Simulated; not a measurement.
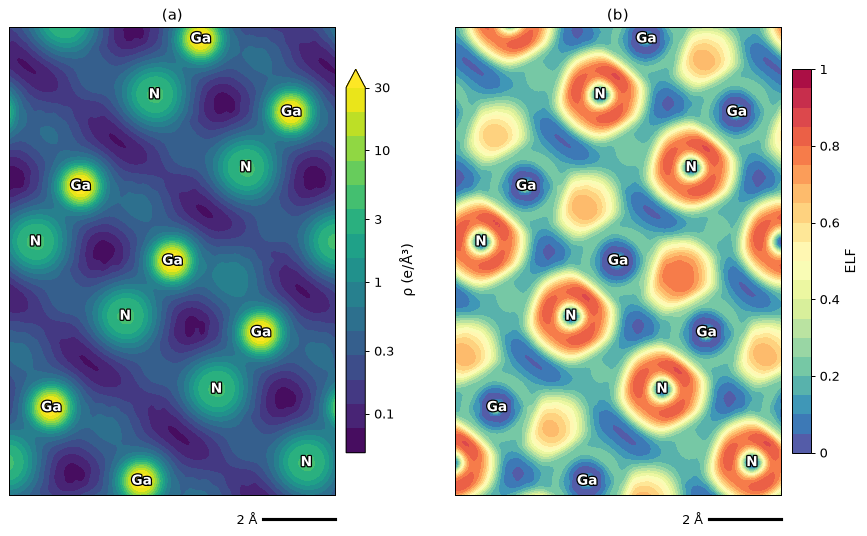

Figure. Ga₂₃N₂₄ (cell charge −3, with a compensating background) (cell with a defect). (a) valence electron density; (b) electron localisation function on the (11̄0) plane of the calculation cell.

The program warned that a starting moment wasn't kept; spin-polarised, but the moments vanished.

Computed with DFT PBE, scalar-relativistic, plane waves, PAW.

### What do the fields say about this system?

- The section cuts through Ga and N sites.
- Atoms just off the plane (Ga, 0.9 Å away and N, 0.7 Å away) can leave unmarked features too.
- Ga–N (1.97 Å): ρ is about 0.72 e/Å³ halfway; the ELF peaks at about 0.85 in the valence shell of N, 0.7 Å from its nucleus, and is about 0.45 at the midpoint.
- Ga–N (1.99 Å): ρ is about 0.68 e/Å³ halfway; the ELF peaks at about 0.85 in the valence shell of N, 0.7 Å from its nucleus, and is about 0.45 at the midpoint.
- Between the atoms the lowest density in this plane is 0.05 e/Å³.

### Does the calculation give a band gap?

It is gapped, with a Kohn–Sham gap of 2.3 eV on the k-point mesh (the band edges may lie off the mesh, which would make the gap smaller).

Timing: the PBE relaxation behind this (47 atoms in its input) took 2 min (wall time) on 8 threads of Arm Neoverse V2, with a peak memory of 5.2 GiB. The command was `dft run input.yaml --threads 8 --pin off --max-ram 22528MiB --backend cpu --events-out ev --progress --plain --runs-dir out`. The host was shared, so the time is rough. The program was a development build.
